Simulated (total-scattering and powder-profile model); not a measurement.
# G(r) of LiFeF₃ with X-rays and with neutrons

LiFeF₃ (space group Cmc2₁, No. 36); a = 3.160 Å, b = 14.744 Å and c = 5.023 Å (computed by DFT). Both functions were computed from this structure, cut at Q = 20 Å⁻¹.

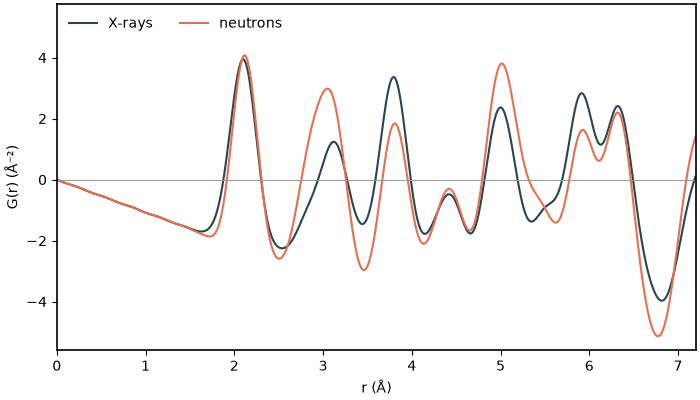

Every pair of atoms contributes at the same distance to both curves, but not with the same weight, since it counts by the product of what both atoms scatter. Fe–Fe pairs, nearest at 3.16 Å, have a weight of 5.39 with X-rays and 3.72 with neutrons (1 would be a pair of average scatterers). X-rays weigh atoms by their electrons (Fe 26, F 9 and Li 3), neutrons by nuclear scattering lengths (Fe 9.4 fm, F 5.7 fm and Li −1.9 fm). The structure is taken as given: this run doesn't tell whether it is the form that the compound takes at room conditions.
